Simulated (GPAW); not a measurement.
# Ga2O3 (C2/m): dielectric function

Aim: the dielectric function of Ga2O3 (C2/m), with and without local fields.

Program: GPAW 26.7.0. Level of theory: PBE and many-body steps on it, plane waves. Results are calculated unless marked as measured.

### Step 1. The structure

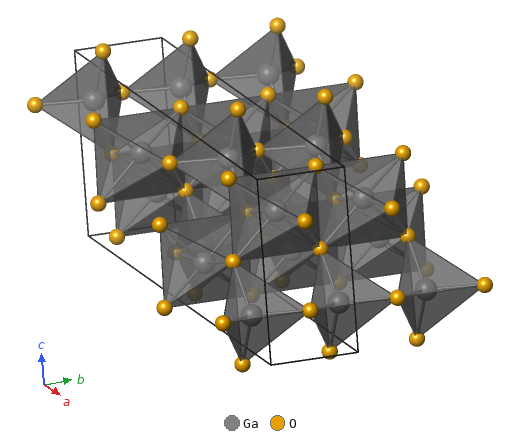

Start, viewed slightly off an axis; gallium grey, oxygen orange. 1×2×1 cells are drawn. This picture shows the conventional cell, with its axes. Some periodic images of atoms are drawn too.

As a file:

```xyz
10
Lattice="6.1070 -1.5185 0.0000 6.1070 1.5185 0.0000 -1.3860 0.0000 5.6300" Properties=species:S:1:pos:R:3 pbc="T T T"
Ga    0.0041    0.0000    4.4736
Ga   10.8240    0.0000    1.1564
Ga    7.6096    0.0000    1.7679
Ga    3.2184    0.0000    3.8621
O     1.8570    0.0000    0.6182
O     8.9710    0.0000    5.0118
O     1.3361    0.0000    3.1708
O     9.4919    0.0000    2.4592
O     5.7013    0.0000    1.4447
O     5.1267    0.0000    4.1853
```

The cell and positions come from the Crystallography Open Database and are kept as given unless a step says otherwise.

### Step 2. Empty states on the mesh, 8×8×4 mesh, 138 bands

This step: GPAW 26.7.0; DFT, PBE, plane waves, PAW.

The sums over transitions need many empty states on a uniform mesh; this step solves for them.

run.py

```python
import json
import numpy as np
from gpaw.mpi import world
from gpaw import GPAW

calc = GPAW('gs.gpw').fixed_density(kpts={'size': (8, 8, 4), 'gamma': True},
    nbands=161,
    convergence={'bands': 138},
    txt='nscf.txt')
calc.write('full.gpw', mode='all')
res = {}
kpts = calc.get_ibz_k_points()
res['kpts'] = kpts
res['eigenvalues'] = [calc.get_eigenvalues(kpt=k) for k in range(len(kpts))]
res['n_electrons'] = calc.get_number_of_electrons()

if world.rank == 0:
    with open('result.json', 'w') as f:
        json.dump(res, f, default=lambda x: x.tolist())
```

Launch:

```bash
$ mpirun -n 8 gpaw python run.py
```

Numbers of over 12 decimals in the logs are rounded to 6 here.

Output:

```text
Diagonalizing LCAO Hamiltonian
Converting LCAO to pw mode
convergence criteria:
- Maximum integral of absolute [eigenst]ate change: 4e-08 eV^2 / valence electron
maximum number of iterations: 100

SCF iterations
|iter     |     time |      energy | eigst |  dens |
|iter:   1|  |             | +3.97 |       |
|iter:   2|  |             | +2.72 |       |
|iter:   3|  |             | +1.62 |       |
[...]
|iter:  12|  |             | -6.80 |       |
|iter:  13|  |             | -7.25 |       |
|iter:  14|  |             | -7.76c|       |
SCF steps: 14
  __  _  _
 | _ |_)|_||  |
 |__||  | ||/\| - 26.7.0

Input parameters:
  mode=PW(ecut=600.0),
  convergence={'bands': 138},
  gpts=array([36, 36, 35]),
  kpts=MonkhorstPack(size=(8, 8, 4), gamma=True),
  maxiter=100,
  nbands=161,
  occupations=Occupations(name='fermi-dirac', width=0.001, fixmagmom=False),
  parallel={},
  xc=XC(name='PBE')
# Writing to full.gpw (mode='all')
  [... matrices ...]

timing:  # [seconds]
  Total: 0.431  # ━━━━━━━━━━━━━━━━━━━━━━━━━━━━━━━━━━━━━━━━━━━━━━━━━━━━━━━━━━━
```

Wall time 3.3 min (8 MPI ranks of AMD EPYC 7R43, shared host); peak memory 3 GiB.

This step gave:

```yaml
gap: 2.430 eV
k_of_the_valence_top: 0.5, 0.375, 0.5
k_of_the_conduction_bottom: 0, 0, 0
least_direct_gap: 2.460 eV
k_points_computed: 78
lowest_point_of_the_top_converged_band_above_the_valence_top: 52.7421 eV
```

On this mesh the gap is 2.430 eV.

### Step 3. RPA response

The response function is computed on a frequency grid, with local fields up to the given cutoff.

This step: linear response, RPA, on PBE, plane waves, PAW.

run.py

```python
import json
import numpy as np
from gpaw.mpi import world
from gpaw.response.df import DielectricFunction

df = DielectricFunction('full.gpw',
    ecut=50,
    nbands=138,
    eta=0.2,
    frequencies={'type': 'nonlinear', 'domega0': 0.05, 'omega2': 10.0},
    intraband=False,
    txt='df.txt')
res = {'optical': {}, 'eels': []}
for d in 'xyz':
    y0, y = df.get_dielectric_function(direction=d, xc='RPA', filename=None)
    res['optical'][d] = [y0.real, y0.imag, y.real, y.imag]
res['w'] = df.get_frequencies()
for q_c in [[0.125, 0, 0], [0.25, 0, 0], [0.5, 0, 0], [0.75, 0, 0], [1.25, 0, 0]]:
    res['eels'].append(df.get_eels_spectrum(q_c=q_c, xc='RPA', filename=None))

if world.rank == 0:
    with open('result.json', 'w') as f:
        json.dump(res, f, default=lambda x: x.tolist())
```

Launch:

```bash
$ mpirun -n 8 gpaw python run.py
```

Output:

```text
Using integrator: PointIntegrator
NonLinearFrequencyDescriptor(from 0.000 to 75.623 eV, 367 points)
Nonperiodic BCs:  [False False False]
Using integrator: PointIntegrator
NonLinearFrequencyDescriptor(from 0.000 to 75.623 eV, 367 points)
Nonperiodic BCs:  [False False False]

Calculating chi0 body with:
    Ground state adapter containing:
    Number of spins: 1
    Number of kpoints: 256
    Number of irreducible kpoints: 78
    Number of completely occupied states: 24
    Number of partially occupied states: 24
    Occupied states memory: 16.611328125 M / cpu

    Linear response parametrization:
    q_c: [0.0, 0.0, 0.0]
    Number of frequency points: 367
    Planewave cutoff: 50.0
    Number of bands: 138
    Number of planewaves: 83
    Broadening (eta): 0.2
    comm.size: 8
    kncomm.size: 8
    blockcomm.size: 1

    Memory estimate of potentially large arrays:
        chi0_wGG: 38.578232 M / cpu
Integrating chi0 body.

Symmetries of q_c:
    Direct symmetries (Uq -> q): 4
    Indirect symmetries (TUq -> q): 0
In total 4 allowed symmetries.

  [... matrices ...]
78 groups of equivalent kpoints. 69.53125% reduction.

Integral kind: spectral function

Calculating chi0 optical extensions with:
    Ground state adapter containing:
    Number of spins: 1
    Number of kpoints: 256
    Number of irreducible kpoints: 78
    Number of completely occupied states: 24
    Number of partially occupied states: 24
    Occupied states memory: 16.611328125 M / cpu

    Linear response parametrization:
    Number of frequency points: 367
    Planewave cutoff: 50.0
    Number of bands: 138
    Number of planewaves: 83
    Broadening (eta): 0.2
Integrating chi0 head and wings.

Symmetries of q_c:
    Direct symmetries (Uq -> q): 4
    Indirect symmetries (TUq -> q): 0
In total 4 allowed symmetries.

  [... matrices ...]
78 groups of equivalent kpoints. 69.53125% reduction.

Integral kind: spectral function wings

Calculating chi0 body with:
    Ground state adapter containing:
    Number of spins: 1
    Number of kpoints: 256
    Number of irreducible kpoints: 78
    Number of completely occupied states: 24
    Number of partially occupied states: 24
    Occupied states memory: 16.611328125 M / cpu

    Linear response parametrization:
    q_c: [0.125, 0.0, 0.0]
    Number of frequency points: 367
    Planewave cutoff: 50.0
    Number of bands: 138
    Number of planewaves: 87
    Broadening (eta): 0.2
    comm.size: 8
    kncomm.size: 8
    blockcomm.size: 1

    Memory estimate of potentially large arrays:
        chi0_wGG: 42.386215 M / cpu
Integrating chi0 body.

Symmetries of q_c:
    Direct symmetries (Uq -> q): 1
    Indirect symmetries (TUq -> q): 0
In total 1 allowed symmetries.

  [... matrices ...]
256 groups of equivalent kpoints. 0.0% reduction.

Integral kind: spectral function

[... 4 further calls ...]
```

The job ended after 5.3 min (8 MPI ranks; peak memory 4 GiB).

This step gave:

```yaml
eps_at_zero_frequency: 3.806
the_same_without_local_fields: 3.957
```

The static value is 3.81.

RPA, broadening 0.2 eV. The ε₂ by photon energy; read off at these points:

| photon energy (eV) | xx, no local fields | xx, local fields | yy, no local fields | yy, local fields | zz, no local fields | zz, local fields |
| --- | --- | --- | --- | --- | --- | --- |
| 0.00 | 0 | 0 | 0 | 0 | 0 | 0 |
| 2.50 | 0.276 | 0.278 | 0.0915 | 0.0916 | 0.482 | 0.494 |
| 5.00 | 1.15 | 1.14 | 1.31 | 1.34 | 1.38 | 1.43 |
| 7.50 | 2.80 | 2.73 | 2.71 | 2.69 | 3.94 | 3.90 |
| 9.00 | 3.64 | 3.26 | 4.26 | 3.90 | 3.17 | 2.89 |
| 10.00 | 3.52 | 3.08 | 4.76 | 4.13 | 3.43 | 3.09 |
| 10.60 | 3.33 | 2.91 | 5.21 | 4.64 | 3.17 | 2.90 |
| 12.50 | 2.93 | 2.48 | 3.74 | 3.16 | 2.89 | 2.52 |
| 14.40 | 3.26 | 2.77 | 2.70 | 2.47 | 2.90 | 2.54 |
| 15.00 | 2.63 | 2.38 | 2.44 | 2.22 | 2.88 | 2.43 |
| 17.50 | 1.93 | 1.95 | 1.79 | 1.77 | 1.83 | 1.75 |
| 20.00 | 1.10 | 1.17 | 0.902 | 0.977 | 1.09 | 1.12 |
| 22.50 | 0.584 | 0.626 | 0.438 | 0.467 | 0.604 | 0.644 |
| 25.00 | 0.402 | 0.424 | 0.354 | 0.352 | 0.405 | 0.412 |
| 27.50 | 0.286 | 0.301 | 0.282 | 0.276 | 0.289 | 0.309 |
| 30.00 | 0.239 | 0.245 | 0.246 | 0.219 | 0.232 | 0.230 |
| 32.50 | 0.208 | 0.177 | 0.236 | 0.183 | 0.219 | 0.189 |
| 35.00 | 0.226 | 0.176 | 0.225 | 0.181 | 0.224 | 0.182 |
| 37.50 | 0.235 | 0.206 | 0.231 | 0.199 | 0.225 | 0.181 |

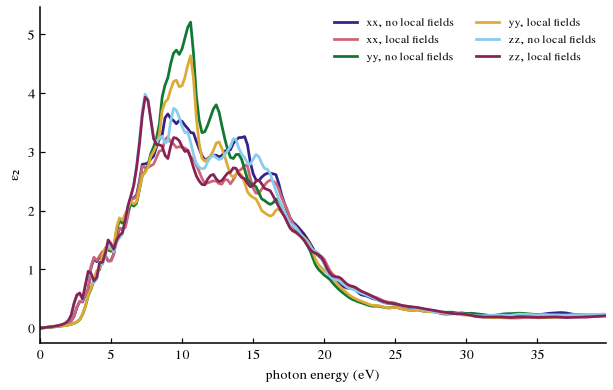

ε₂ against photon energy.

Optical limit, local fields. Loss function against energy loss; read off at these points:

| energy loss (eV) | xx | yy | zz |
| --- | --- | --- | --- |
| 0.00 | 0 | 0 | 0 |
| 2.50 | 0.0153 | 0.00514 | 0.0255 |
| 5.00 | 0.0634 | 0.0623 | 0.0748 |
| 7.50 | 0.139 | 0.110 | 0.147 |
| 10.00 | 0.226 | 0.183 | 0.244 |
| 12.50 | 0.305 | 0.293 | 0.311 |
| 15.00 | 0.397 | 0.446 | 0.377 |
| 17.50 | 0.510 | 0.562 | 0.570 |
| 20.00 | 0.825 | 0.953 | 0.860 |
| 22.50 | 1.58 | 2.12 | 1.54 |
| 23.00 | 1.64 | 2.21 | 1.65 |
| 24.00 | 1.81 | 1.90 | 1.84 |
| 25.00 | 1.69 | 1.48 | 1.63 |
| 27.50 | 1.11 | 0.932 | 1.13 |
| 30.00 | 0.745 | 0.592 | 0.692 |
| 32.50 | 0.400 | 0.383 | 0.419 |
| 35.00 | 0.316 | 0.333 | 0.337 |
| 37.50 | 0.348 | 0.316 | 0.296 |

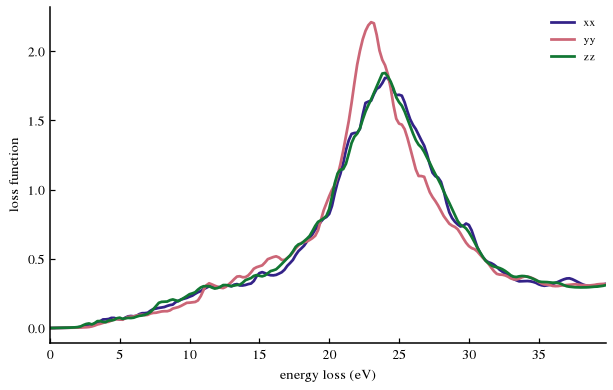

Loss function, plotted against energy loss.

The -Im 1/eps(q) has structure finer than the step of the table below, so its rows give means over 5 eV, whole bins alone (the curve runs from 0 to 39.8 eV). Peaks (eV: height): q = 0.267 1/A 23.0: 2.00; q = 0.534 1/A 23.2: 1.52; q = 1.068 1/A 20.8: 0.823, 27.2: 0.846; q = 1.602 1/A 20.4: 0.519, 33.6: 0.647; q = 2.669 1/A 31.6: 0.290.

RPA, local fields; q along the first reciprocal vector. -Im 1/eps(q) against energy loss; means over each step:

| energy loss (eV) | q = 0.267 1/A | q = 0.534 1/A | q = 1.068 1/A | q = 1.602 1/A | q = 2.669 1/A |
| --- | --- | --- | --- | --- | --- |
| 5 | 0.0549 | 0.0417 | 0.0166 | 0.0116 | 0.00411 |
| 10 | 0.190 | 0.167 | 0.125 | 0.0922 | 0.0366 |
| 15 | 0.433 | 0.435 | 0.376 | 0.264 | 0.0926 |
| 20 | 1.07 | 0.978 | 0.737 | 0.480 | 0.142 |
| 25 | 1.39 | 1.24 | 0.760 | 0.462 | 0.182 |
| 30 | 0.656 | 0.706 | 0.755 | 0.566 | 0.267 |
| 35 | 0.392 | 0.430 | 0.551 | 0.562 | 0.265 |

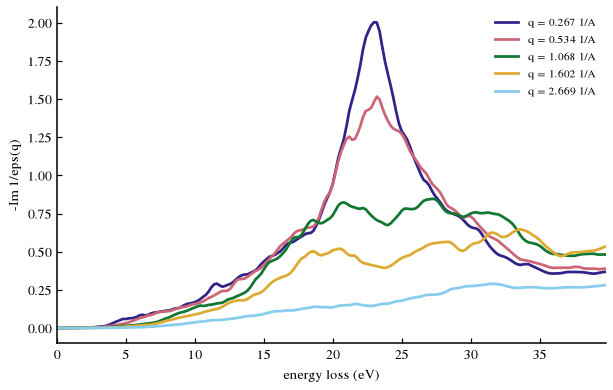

-Im 1/eps(q), plotted against energy loss.

### Step 4. ALDA response

This step: linear response, ALDA, on PBE, plane waves, PAW.

run.py, as its differences from that of step 3:

```diff
@@ -14,7 +14,7 @@
 for d in 'xyz':
-    y0, y = df.get_dielectric_function(direction=d, xc='RPA', filename=None)
+    y0, y = df.get_dielectric_function(direction=d, xc='ALDA', filename=None)
     res['optical'][d] = [y0.real, y0.imag, y.real, y.imag]
 res['w'] = df.get_frequencies()
-for q_c in [[0.125, 0, 0], [0.25, 0, 0], [0.5, 0, 0], [0.75, 0, 0], [1.25, 0, 0]]:
-    res['eels'].append(df.get_eels_spectrum(q_c=q_c, xc='RPA', filename=None))
+for q_c in [[0.5, 0, 0]]:
+    res['eels'].append(df.get_eels_spectrum(q_c=q_c, xc='ALDA', filename=None))
```

Launch:

```bash
$ mpirun -n 8 gpaw python run.py
```

Output:

```text
Using integrator: PointIntegrator
NonLinearFrequencyDescriptor(from 0.000 to 75.623 eV, 367 points)
Nonperiodic BCs:  [False False False]
Using integrator: PointIntegrator
NonLinearFrequencyDescriptor(from 0.000 to 75.623 eV, 367 points)
Nonperiodic BCs:  [False False False]

Calculating chi0 body with:
    Ground state adapter containing:
    Number of spins: 1
    Number of kpoints: 256
    Number of irreducible kpoints: 78
    Number of completely occupied states: 24
    Number of partially occupied states: 24
    Occupied states memory: 16.611328125 M / cpu

    Linear response parametrization:
    q_c: [0.0, 0.0, 0.0]
    Number of frequency points: 367
    Planewave cutoff: 50.0
    Number of bands: 138
    Number of planewaves: 83
    Broadening (eta): 0.2
    comm.size: 8
    kncomm.size: 8
    blockcomm.size: 1

    Memory estimate of potentially large arrays:
        chi0_wGG: 38.578232 M / cpu
Integrating chi0 body.

Symmetries of q_c:
    Direct symmetries (Uq -> q): 4
    Indirect symmetries (TUq -> q): 0
In total 4 allowed symmetries.

  [... matrices ...]
78 groups of equivalent kpoints. 69.53125% reduction.

Integral kind: spectral function

Calculating chi0 optical extensions with:
    Ground state adapter containing:
    Number of spins: 1
    Number of kpoints: 256
    Number of irreducible kpoints: 78
    Number of completely occupied states: 24
    Number of partially occupied states: 24
    Occupied states memory: 16.611328125 M / cpu

    Linear response parametrization:
    Number of frequency points: 367
    Planewave cutoff: 50.0
    Number of bands: 138
    Number of planewaves: 83
    Broadening (eta): 0.2
Integrating chi0 head and wings.

Symmetries of q_c:
    Direct symmetries (Uq -> q): 4
    Indirect symmetries (TUq -> q): 0
[...]
RSHE of atom 2
      (l,m)   max weight  avg weight  included
[...]
[... further lines of this kind ...]
      In total: 0.999998 of the surface norm square is covered on average
      In total: 0.999998 of the surface norm square could be covered on average

[...]
(4,-2)  0.00000000  0.00000000  yes
      (4,-1)  0.00000000  0.00000000  yes
[...]
[... further lines of this kind ...]
[...]
Calculating ALDA kernel
Calculating f(G)
    Calculating PAW corrections

[...]
Calculating ALDA kernel
Calculating f(G)
    Calculating PAW corrections

[...]
[... matrices ...]

Calculating chi0 body with:
    Ground state adapter containing:
    Number of spins: 1
    Number of kpoints: 256
    Number of irreducible kpoints: 78
    Number of completely occupied states: 24
    Number of partially occupied states: 24
    Occupied states memory: 16.611328125 M / cpu

    Linear response parametrization:
    q_c: [0.5, 0.0, 0.0]
    Number of frequency points: 367
    Planewave cutoff: 50.0
    Number of bands: 138
    Number of planewaves: 88
    Broadening (eta): 0.2
    comm.size: 8
    kncomm.size: 8
    blockcomm.size: 1

    Memory estimate of potentially large arrays:
        chi0_wGG: 43.3662109375 M / cpu
Integrating chi0 body.

Symmetries of q_c:
    Direct symmetries (Uq -> q): 2
    Indirect symmetries (TUq -> q): 0
In total 2 allowed symmetries.

  [... matrices ...]
132 groups of equivalent kpoints. 48.4375% reduction.

Integral kind: spectral function

Calculating ALDA kernel
Calculating f(G)
    Calculating PAW corrections

[...]
RSHE of atom 8
      (l,m)   max weight  avg weight  included
      In total: 1.000000 of the surface norm square is covered on average
      In total: 1.000000 of the surface norm square could be covered on average

    RSHE of atom 9
      (l,m)   max weight  avg weight  included
      In total: 1.000000 of the surface norm square is covered on average
      In total: 1.000000 of the surface norm square could be covered on average
```

Elapsed: 92 s, on 8 MPI ranks; peak memory 4 GiB.

Numbers from this step:

```yaml
eps_at_zero_frequency: 3.855
the_same_without_local_fields: 3.957
```

The static value is 3.86.

ALDA, broadening 0.2 eV. Table of ε₂ by photon energy; read off at these points:

| photon energy (eV) | xx, no local fields | xx, local fields | yy, no local fields | yy, local fields | zz, no local fields | zz, local fields |
| --- | --- | --- | --- | --- | --- | --- |
| 0.00 | 0 | 0 | 0 | 0 | 0 | 0 |
| 2.50 | 0.276 | 0.278 | 0.0915 | 0.0915 | 0.482 | 0.491 |
| 5.00 | 1.15 | 1.14 | 1.31 | 1.33 | 1.38 | 1.42 |
| 7.50 | 2.80 | 2.73 | 2.71 | 2.69 | 3.94 | 3.91 |
| 9.00 | 3.64 | 3.37 | 4.26 | 4.01 | 3.17 | 2.97 |
| 10.00 | 3.52 | 3.18 | 4.76 | 4.33 | 3.43 | 3.18 |
| 10.60 | 3.33 | 3.00 | 5.21 | 4.79 | 3.17 | 2.95 |
| 12.50 | 2.93 | 2.58 | 3.74 | 3.35 | 2.89 | 2.63 |
| 14.40 | 3.26 | 2.98 | 2.70 | 2.58 | 2.90 | 2.70 |
| 15.00 | 2.63 | 2.53 | 2.44 | 2.32 | 2.88 | 2.60 |
| 17.50 | 1.93 | 1.94 | 1.79 | 1.80 | 1.83 | 1.78 |
| 20.00 | 1.10 | 1.16 | 0.902 | 0.952 | 1.09 | 1.12 |
| 22.50 | 0.584 | 0.620 | 0.438 | 0.458 | 0.604 | 0.635 |
| 25.00 | 0.402 | 0.420 | 0.354 | 0.354 | 0.405 | 0.410 |
| 27.50 | 0.286 | 0.296 | 0.282 | 0.278 | 0.289 | 0.307 |
| 30.00 | 0.239 | 0.245 | 0.246 | 0.230 | 0.232 | 0.234 |
| 32.50 | 0.208 | 0.189 | 0.236 | 0.201 | 0.219 | 0.201 |
| 35.00 | 0.226 | 0.195 | 0.225 | 0.203 | 0.224 | 0.201 |
| 37.50 | 0.235 | 0.223 | 0.231 | 0.220 | 0.225 | 0.201 |

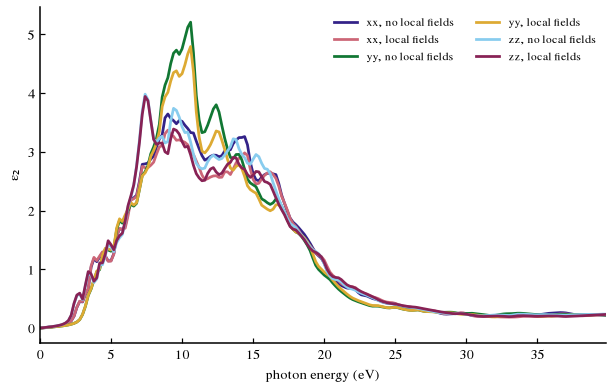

ε₂, plotted against photon energy.

(Part 1 of 2 ends here.)

[Paths, hosts, dates, memory and timing lines, banners, echoed tables and standing remarks are left out of the program output.]

[Logs are printed without paths, hosts, clocks, repeated set-up lines and the standing remarks that a program may print on its own settings, such as how far it seeks lower states.]

[Runs of the session that timed out or met a known fault of the program may be left out.]

[Hosts, paths, dates, database ids (printed as entryN), source tags and the programs' standing remarks are cut or masked in the printed files.]
